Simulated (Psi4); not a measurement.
# A workflow on C2H3ClF2 (SMILES CC(F)(F)Cl)

Aim: a geometry optimisation (singlet C2H3ClF2, M06-2X/6-31G), then the energy (doublet [C2H3ClF2]+, UM06-2X/6-31G), then a structure relaxation (doublet [C2H3ClF2]+, UM06-2X/6-31G), then a single-point energy (singlet C2H3ClF2, M06-2X/6-31G) of C2H3ClF2. 

Program for the calculation: Psi4 1.11.

**Measured values to compare with.**

From NIST CCCBDB, for the gas: dipole moment 2.14 D.

The results are compared with them further down.

## Step 1: The molecule

C2H3ClF2: 8 atoms, total charge 0, spin state singlet. SMILES: `CC(F)(F)Cl`. The coordinates come from a PBE0-D4/def2-TZVP relaxation. The run starts from this shape.

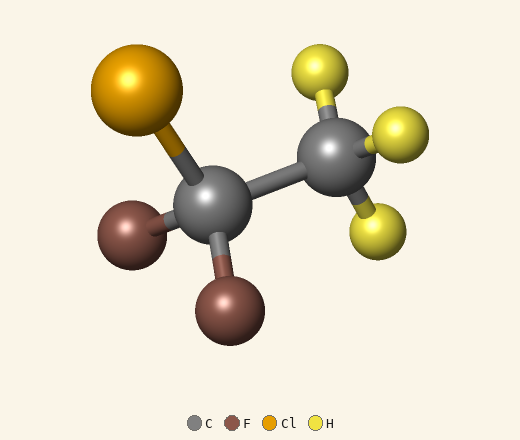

Viewed from a chosen angle; carbon grey, fluorine brown, chlorine amber, hydrogen yellow.

## Step 2: A geometry optimisation at M06-2X/6-31G (density fitting) (run 1)

Contents of input.in:

```
memory 1.6 GB

molecule m {
  0 1
  C     -0.591960    -0.305640     0.477310
  C      0.524930     0.179790    -0.395910
  F      1.713900     0.014330     0.206290
  F      0.571970    -0.511300    -1.546500
  Cl     0.352900     1.905700    -0.801400
  H     -0.600880     0.257090     1.409000
  H     -0.428120    -1.363800     0.687730
  H     -1.542750    -0.176190    -0.036530
  units angstrom
}

set {
  basis 6-31G
}

result = opt('m06-2x')
```

Command:

```sh
$ psi4 -i input.in -o input.out -n 1
```

input.out:

```text
[...]
  Running in c1 symmetry.
[...]
  Nuclear repulsion =  246.384739050424258
[...]
  Multiplicity = 1
[...]
  Nalpha       = 25
  Nbeta        = 25
[...]
    Number of basis functions: 55
[...]
   @DF-RKS iter   1:  -737.52941024361985   -1.01496e-01   9.84300e-03 DIIS/ADIIS
[...]
   @DF-RKS iter   7:  -737.67673000876187    5.68434e-13   3.12504e-09 DIIS
[...]
    Orbital Energies [Eh]
    ---------------------
    Doubly Occupied:
       1A   -102.661338     2A    -25.288130     3A    -25.288118
       4A    -10.795697     5A    -10.583231     6A     -9.827715
       7A     -7.549810     8A     -7.541378     9A     -7.541309
      10A     -1.426486    11A     -1.363789    12A     -0.980098
      13A     -0.888794    14A     -0.747145    15A     -0.656487
      16A     -0.630553    17A     -0.622555    18A     -0.545845
      19A     -0.527792    20A     -0.519963    21A     -0.496707
      22A     -0.491865    23A     -0.443175    24A     -0.399739
      25A     -0.396985
[...]
  @DF-RKS Final Energy:  -737.67673000876187
   => Energetics <=
    Nuclear Repulsion Energy =            240.8707085849505631
    One-Electron Energy =               -1496.8185080443913648
    Two-Electron Energy =                 547.3983571815425648
    DFT Exchange-Correlation Energy =     -29.1272877308636424
    Empirical Dispersion Energy =           0.0000000000000000
    VV10 Nonlocal Energy =                  0.0000000000000000
    Total Energy =                       -737.6767300087618651
[...]
 Multipole Moments:
 ------------------------------------------------------------------------------------
     Multipole            Electronic (a.u.)      Nuclear  (a.u.)        Total (a.u.)
 ------------------------------------------------------------------------------------
 L = 1.  Multiply by 2.5417464519 to convert [e a0] to [Debye]
 Dipole X            :          4.1153860           -4.9344839           -0.8190979
 Dipole Y            :          2.1650581           -2.5243303           -0.3592722
 Dipole Z            :         -3.3304279            3.9718107            0.6413827
 Magnitude           :                                                    1.1006224
[...]
  -Total Gradient:
     Atom            X                  Y                   Z
    ------   -----------------  -----------------  -----------------
       1       -0.000021674870    -0.000045798960     0.000027734451
       2       -0.000072206122     0.000127439768     0.000008863523
       3        0.000042788915     0.000007180817     0.000044200427
       4       -0.000021024427    -0.000022240827    -0.000053832225
       5       -0.000023912069    -0.000082933151     0.000040420829
       6        0.000000334968    -0.000019629126     0.000002129515
       7        0.000018727280     0.000005468393    -0.000013874934
       8        0.000003386941    -0.000018191138     0.000006911783
[...]
    Final optimized geometry and variables:
    Molecular point group: c1
    Full point group: C1
    Geometry (in Angstrom), charge = 0, multiplicity = 1:
    C           -1.123457506671    -0.864802923709     0.991256264052
    C           -0.009473360258    -0.382142988587     0.120752243066
    F            1.215575875119    -0.546007848057     0.740830677995
    F            0.037547080399    -1.088147218360    -1.067288845811
    CL          -0.171841416845     1.401295111105    -0.308200499814
    H           -1.134132496538    -0.305700700641     1.925943027418
    H           -0.959659566508    -1.923626221087     1.202002651688
    H           -2.076641686374    -0.739436979540     0.479326973164
    Psi4 run time: 0:00:40.92
[...]
```

On the terminal:

```text
Optimizer: Optimization complete!
```

Wall time 43 s (1 thread of Intel Xeon Platinum 8259CL at 2.50GHz (Skylake/Cascade Lake), shared host); peak memory 0.82 GiB.

Step by step:

| step | energy from the first frame kept (eV) | largest force (eV/Å) |
| --- | --- | --- |
| 0 | 0.0000 | 2.0700 |
| 1 | -0.1186 | 0.6147 |
| 2 | -0.1229 | 0.0941 |
| 3 | -0.1231 | 0.0254 |
| 4 | -0.1231 | 0.0075 |

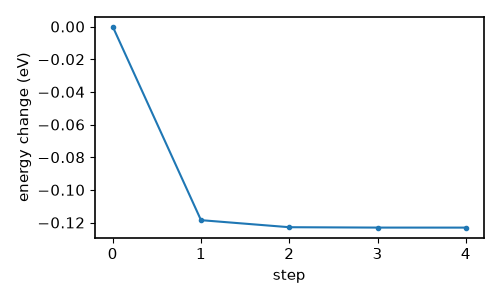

Energy along the run.

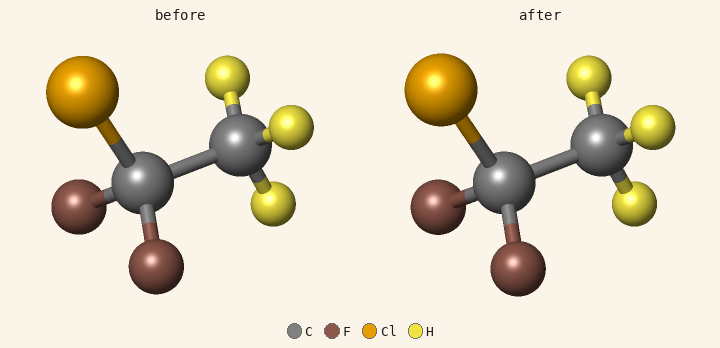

Before and after, at one scale.

After the run. Bond lengths: C1–C2 1.494 Å, C2–F3 1.383 Å, C2–F4 1.383 Å, C2–Cl5 1.841 Å, C1–H6 1.089 Å, C1–H7 1.092 Å, C1–H8 1.089 Å. Some angles: C1–C2–F3 111.2°, C1–C2–F4 111.2°, C1–C2–Cl5 112.5°, F3–C2–F4 107.1°, F3–C2–Cl5 107.3°, F4–C2–Cl5 107.3°, C2–C1–H6 110.0°, C2–C1–H7 108.3°, C2–C1–H8 110.0°, H6–C1–H7 109.5°.

## Step 3: The doublet cation: a single-point energy at UM06-2X/6-31G (density fitting) (run 2)

Contents of calc.py:

```python
import psi4

psi4.set_memory('1600 MB')
psi4.set_num_threads(1)
psi4.core.set_output_file('psi4.out', False)

molecule = psi4.geometry("""
1 2
C     -1.13322907    -0.60620524     0.92005852
C      0.97189559     0.30588997    -0.72495563
F      3.28690269    -0.00377000     0.44682196
F      1.06075241    -1.02826424    -2.97002775
Cl     0.66506454     3.67609935    -1.53555932
H     -1.15340190     0.45034441     2.68636096
H     -0.82369571    -2.60709073     1.31831074
H     -2.93448578    -0.36929784    -0.04734898
units au
symmetry c1
""")

psi4.set_options({
    'reference': 'uks',
})

E = psi4.energy("m06-2x/6-31G")
print('E =', round(E, 9))
```

Command:

```sh
$ python calc.py
```

psi4.out:

```text
[...]
  Running in c1 symmetry.
[...]
  Nuclear repulsion =  240.870736387143921
[...]
  Multiplicity = 2
[...]
  Nalpha       = 25
  Nbeta        = 24
[...]
    Number of basis functions: 55
[...]
   @DF-UKS iter   1:  -737.05065042575995    1.77930e-01   1.04059e-02 ADIIS/DIIS
[...]
   @DF-UKS iter  12:  -737.22345505562646   -5.52868e-08   3.42577e-07 DIIS
[...]
   @S^2 Observed:                7.518208904E-01
[...]
    Orbital Energies [Eh]
    ---------------------
    Alpha Occupied:
       1A   -103.050874     2A    -25.517476     3A    -25.517464
       4A    -11.046573     5A    -10.794881     6A    -10.210114
       7A     -7.943285     8A     -7.927240     9A     -7.919694
      10A     -1.655558    11A     -1.589930    12A     -1.327166
      13A     -1.128644    14A     -0.980989    15A     -0.892357
      16A     -0.881478    17A     -0.847799    18A     -0.789619
      19A     -0.770532    20A     -0.743951    21A     -0.742243
      22A     -0.722243    23A     -0.710971    24A     -0.702018
      25A     -0.692849
    Alpha Virtual:
[...]
  @DF-UKS Final Energy:  -737.22345505562646
   => Energetics <=
    Nuclear Repulsion Energy =            240.8707363871439213
    One-Electron Energy =               -1483.2340642759925231
    Two-Electron Energy =                 534.0756982126547427
    DFT Exchange-Correlation Energy =     -28.9358253794326963
    Empirical Dispersion Energy =           0.0000000000000000
    VV10 Nonlocal Energy =                  0.0000000000000000
    Total Energy =                       -737.2234550556264594
  UHF NO Occupations:
  HONO-2 :   23  A 1.9997306
  HONO-1 :   24  A 1.9995635
[...]
 Multipole Moments:
 ------------------------------------------------------------------------------------
     Multipole            Electronic (a.u.)      Nuclear  (a.u.)        Total (a.u.)
 ------------------------------------------------------------------------------------
 L = 1.  Multiply by 2.5417464519 to convert [e a0] to [Debye]
 Dipole X            :          3.7107595           -4.9344836           -1.2237241
 Dipole Y            :          3.4383843           -2.5243304            0.9140539
 Dipole Z            :         -3.4485939            3.9718104            0.5232164
 Magnitude           :                                                    1.6145435
[...]
```

On the terminal:

```text
E = -737.223455056
```

Wall time 14 s (1 thread of Intel Xeon Platinum 8259CL at 2.50GHz (Skylake/Cascade Lake), shared host); peak memory 0.78 GiB.

## Step 4: The doublet cation: a geometry optimisation at UM06-2X/6-31G (density fitting) (run 3)

Contents of job.inp:

```
memory 1600 mb

molecule system {
  1 2
  C     -1.13322907    -0.60620524     0.92005852
  C      0.97189559     0.30588997    -0.72495563
  F      3.28690269    -0.00377000     0.44682196
  F      1.06075241    -1.02826424    -2.97002775
  Cl     0.66506454     3.67609935    -1.53555932
  H     -1.15340190     0.45034441     2.68636096
  H     -0.82369571    -2.60709073     1.31831074
  H     -2.93448578    -0.36929784    -0.04734898
  units bohr
  symmetry c1
}

set basis 6-31G
set reference uks

opt("m06-2x")
```

Command:

```sh
$ psi4 -i job.inp -o job.out -n 1
```

job.out:

```text
[...]
  Running in c1 symmetry.
[...]
  Nuclear repulsion =  240.870736387143921
[...]
  Multiplicity = 2
[...]
  Nalpha       = 25
  Nbeta        = 24
[...]
    Number of basis functions: 55
[...]
   @DF-UKS iter   1:  -737.05065042575995    1.77930e-01   1.04059e-02 DIIS/ADIIS
[...]
   @DF-UKS iter  10:  -737.25615567224497   -2.95586e-12   6.78399e-09 DIIS
[...]
   @S^2 Observed:                7.515894340E-01
[...]
  @DF-UKS Final Energy:  -737.25615567224497
   => Energetics <=
    Nuclear Repulsion Energy =            217.9335502661026567
    One-Electron Energy =               -1438.0107612812203115
    Two-Electron Energy =                 511.7133180262033534
    DFT Exchange-Correlation Energy =     -28.8922626833306921
    Empirical Dispersion Energy =           0.0000000000000000
    VV10 Nonlocal Energy =                  0.0000000000000000
    Total Energy =                       -737.2561556722450860
  UHF NO Occupations:
  HONO-2 :   23  A 1.9998420
  HONO-1 :   24  A 1.9994067
[...]
 Multipole Moments:
 ------------------------------------------------------------------------------------
     Multipole            Electronic (a.u.)      Nuclear  (a.u.)        Total (a.u.)
 ------------------------------------------------------------------------------------
 L = 1.  Multiply by 2.5417464519 to convert [e a0] to [Debye]
 Dipole X            :          3.9668463           -4.9725914           -1.0057451
 Dipole Y            :          1.5994119           -3.1714659           -1.5720540
 Dipole Z            :         -3.0640494            4.1906700            1.1266206
 Magnitude           :                                                    2.1799429
[...]
  -Total Gradient:
     Atom            X                  Y                   Z
    ------   -----------------  -----------------  -----------------
       1       -0.000057260425    -0.000056682997     0.000054296390
       2       -0.000091681156    -0.000035428143     0.000070475317
       3       -0.000069912759    -0.000033569600     0.000046541077
       4       -0.000062117869    -0.000029996591     0.000058436776
       5       -0.000020100774    -0.000048609794     0.000027669553
       6       -0.000093046607    -0.000024682200     0.000052738395
       7       -0.000083518346    -0.000038520882     0.000065962271
       8       -0.000079903436    -0.000018630397     0.000072919554
[...]
    Final optimized geometry and variables:
    Molecular point group: c1
    Full point group: C1
    Geometry (in Bohr), charge = 1, multiplicity = 2:
    C           -2.086032546558    -2.062163891229     1.977404150178
    C            0.149379398896    -1.782599775027     0.437158911806
    F            2.367537028262    -1.324006482255     1.376686750372
    F            0.197307797799    -2.322754615467    -1.954321757469
    CL          -0.500297961526     3.492370458885    -0.721173657596
    H           -1.977795578603    -0.879486197381     3.665778417371
    H           -2.157064544219    -4.056452023784     2.621638429204
    H           -3.796350468402    -1.716393587999     0.874541987276
    Psi4 run time: 0:02:57.84
[...]
```

On the terminal:

```text
Optimizer: Optimization complete!
```

It took 3 min on 1 thread of Intel Xeon Platinum 8259CL at 2.50GHz (Skylake/Cascade Lake), shared host; peak memory 0.83 GiB.

Step by step:

```
step  energy from the first frame kept (eV)  largest force (eV/Å)
   0                                 0.0000                4.7765
   1                                -0.2955                2.6485
   2                                -0.5533                1.2974
   3                                -0.6971                0.9198
   4                                -0.7998                0.5179
   5                                -0.8582                0.2880
   6                                -0.8867                0.1555
   7                                -0.8891                0.1435
   8                                -0.8899                0.0581
   9                                -0.8899                0.0129
  10                                -0.8898                0.0064
  11                                -0.8898                0.0062
```

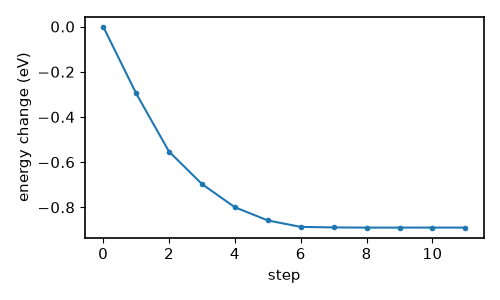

Energy along the run.

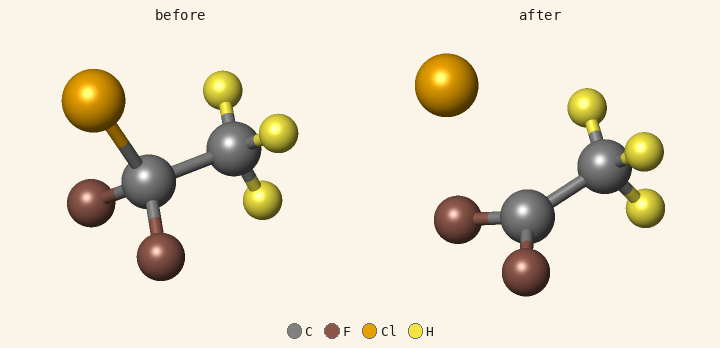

Before and after, at one scale.

After the run. Bond lengths: C1–C2 1.444 Å, C2–F3 1.298 Å, C2–F4 1.298 Å, C1–H6 1.092 Å, C1–H7 1.110 Å, C1–H8 1.092 Å. Angles: C1–C2–F3 122.9°, C1–C2–F4 122.9°, F3–C2–F4 113.4°, C2–C1–H6 111.1°, C2–C1–H7 107.4°, C2–C1–H8 111.1°, H6–C1–H7 107.2°, H6–C1–H8 112.6°, H7–C1–H8 107.2°. A long bond or contact: C2–Cl5 2.879 Å.

## Step 5: The energy at M06-2X/6-31G (density fitting) (run 4)

Contents of c2h3clf2.xyz:

```xyz
8
C2H3ClF2
C     -0.580102    -0.547237     0.542015
C      0.602827    -0.399298    -0.273048
F      1.776625    -0.156621     0.224129
F      0.628189    -0.685136    -1.538565
Cl     0.259032     2.392096    -0.886011
H     -0.522826     0.078609     1.435464
H     -0.617691    -1.602569     0.882929
H     -1.485164    -0.364263    -0.041595
```

Contents of c2h3clf2.py:

```python
import psi4

psi4.set_memory(1600000000)
psi4.set_num_threads(1)
psi4.set_output_file('psi4.out', False)

with open('c2h3clf2.xyz') as f:
    atoms = ''.join(f.readlines()[2:])
geom = psi4.geometry('0 1\n' + atoms + 'symmetry c1')

psi4.set_options({
    'basis': '6-31G',
})

e = psi4.energy('M06-2X', molecule=geom)
print(f'M06-2X energy: {e:.10f} Eh')
for k, v in sorted(psi4.core.scalar_variables().items()):
    print(f'{k:45s} {v:18.10f}')
```

Command:

```sh
$ python c2h3clf2.py
```

psi4.out:

```text
[...]
  Running in c1 symmetry.
[...]
  Nuclear repulsion =  217.933548249960097
[...]
  Multiplicity = 1
[...]
  Nalpha       = 25
  Nbeta        = 25
[...]
    Number of basis functions: 55
[...]
   @DF-RKS iter   1:  -737.36544802849403   -2.73276e-01   1.05155e-02 DIIS/ADIIS
[...]
   @DF-RKS iter  11:  -737.58160585735357   -1.76348e-08   3.60974e-07 DIIS
[...]
    Orbital Energies [Eh]
    ---------------------
    Doubly Occupied:
       1A   -102.547798     2A    -25.391142     3A    -25.391117
       4A    -10.880423     5A    -10.639806     6A     -9.707242
       7A     -7.427827     8A     -7.423137     9A     -7.423088
      10A     -1.553156    11A     -1.483063    12A     -0.978754
      13A     -0.833940    14A     -0.786825    15A     -0.758175
      16A     -0.714268    17A     -0.708001    18A     -0.621087
      19A     -0.614105    20A     -0.579324    21A     -0.558176
      22A     -0.557901    23A     -0.295876    24A     -0.290308
      25A     -0.289929
[...]
  @DF-RKS Final Energy:  -737.58160585735357
   => Energetics <=
    Nuclear Repulsion Energy =            217.9335482499600971
    One-Electron Energy =               -1450.3244092609074869
    Two-Electron Energy =                 523.8799786933717542
    DFT Exchange-Correlation Energy =     -29.0707235397778270
    Empirical Dispersion Energy =           0.0000000000000000
    VV10 Nonlocal Energy =                  0.0000000000000000
    Total Energy =                       -737.5816058573535656
[...]
 Multipole Moments:
 ------------------------------------------------------------------------------------
     Multipole            Electronic (a.u.)      Nuclear  (a.u.)        Total (a.u.)
 ------------------------------------------------------------------------------------
 L = 1.  Multiply by 2.5417464519 to convert [e a0] to [Debye]
 Dipole X            :          4.4409218           -4.9725913           -0.5316696
 Dipole Y            :          0.0287978           -3.1714655           -3.1426677
 Dipole Z            :         -2.9019971            4.1906696            1.2886725
 Magnitude           :                                                    3.4379805
[...]
```

On the terminal:

```text
M06-2X energy: -737.5816058574 Eh
CURRENT ENERGY                                   -737.5816058574
CURRENT REFERENCE ENERGY                         -737.5816058574
DD SOLVATION ENERGY                                 0.0000000000
DFT FUNCTIONAL TOTAL ENERGY                      -737.5816058574
DFT TOTAL ENERGY                                 -737.5816058574
DFT VV10 ENERGY                                     0.0000000000
DFT XC ENERGY                                     -29.0707235398
GRID ELECTRONS ALPHA                               24.9999870343
GRID ELECTRONS BETA                                24.9999870343
GRID ELECTRONS TOTAL                               49.9999740686
NUCLEAR REPULSION ENERGY                          217.9335482500
ONE-ELECTRON ENERGY                             -1450.3244092609
PCM POLARIZATION ENERGY                             0.0000000000
PE ENERGY                                           0.0000000000
SCF ITERATION ENERGY                             -737.5816058574
SCF ITERATIONS                                     11.0000000000
SCF TOTAL ENERGY                                 -737.5816058574
TWO-ELECTRON ENERGY                               523.8799786934
XC GRID RADIAL POINTS                              75.0000000000
XC GRID SPHERICAL POINTS                          302.0000000000
XC GRID TOTAL POINTS                           170746.0000000000
```

Wall time 9.9 s (1 thread of Intel Xeon Platinum 8259CL at 2.50GHz (Skylake/Cascade Lake), shared host); peak memory 0.77 GiB.

## Step 6: Outcome

```
                                                               quantity          value
                           run 1, M06-2X/6-31G: total energy at the end  -737.67673 Eh
                                     run 1, M06-2X/6-31G: dipole moment         2.80 D
                                       run 1, M06-2X/6-31G: HOMO energy      -10.80 eV
                                       run 1, M06-2X/6-31G: LUMO energy        0.87 eV
                                     run 1, M06-2X/6-31G: HOMO–LUMO gap       11.68 eV
                                    doublet cation, run 2: total energy  -737.22346 Eh
              doublet cation, run 2: HOMO energy (highest over α and β)      -18.76 eV
               doublet cation, run 2: LUMO energy (lowest over α and β)      -13.69 eV
                                            doublet cation, run 2: ⟨S²⟩          0.752
                         doublet cation, run 3: total energy at the end  -737.25616 Eh
              doublet cation, run 3: HOMO energy (highest over α and β)      -15.68 eV
               doublet cation, run 3: LUMO energy (lowest over α and β)       -9.99 eV
                                            doublet cation, run 3: ⟨S²⟩          0.752
                                      run 4, M06-2X/6-31G: total energy  -737.58161 Eh
                                     run 4, M06-2X/6-31G: dipole moment         8.74 D
                                       run 4, M06-2X/6-31G: HOMO energy       -7.89 eV
                                       run 4, M06-2X/6-31G: LUMO energy       -3.27 eV
                                     run 4, M06-2X/6-31G: HOMO–LUMO gap        4.62 eV
adiabatic ionisation energy (to the doublet cation, no zero-point term)      11.444 eV
```

The adiabatic ionisation energy (to the doublet cation, no zero-point term) is 11.44 eV (1104 kJ/mol). The second species lost a bond as it relaxed, so this leads to another structure. The optimisation (run 1, M06-2X/6-31G) took 5 steps and changed the energy by -0.123 eV. At M06-2X/6-31G: The measured dipole moment is 2.14 D (NIST CCCBDB); the computed value is 0.66 D (31 %) too high. The optimisation (doublet cation, run 3) took 12 steps and changed the energy by -0.890 eV. Bonds broke or formed on the way.
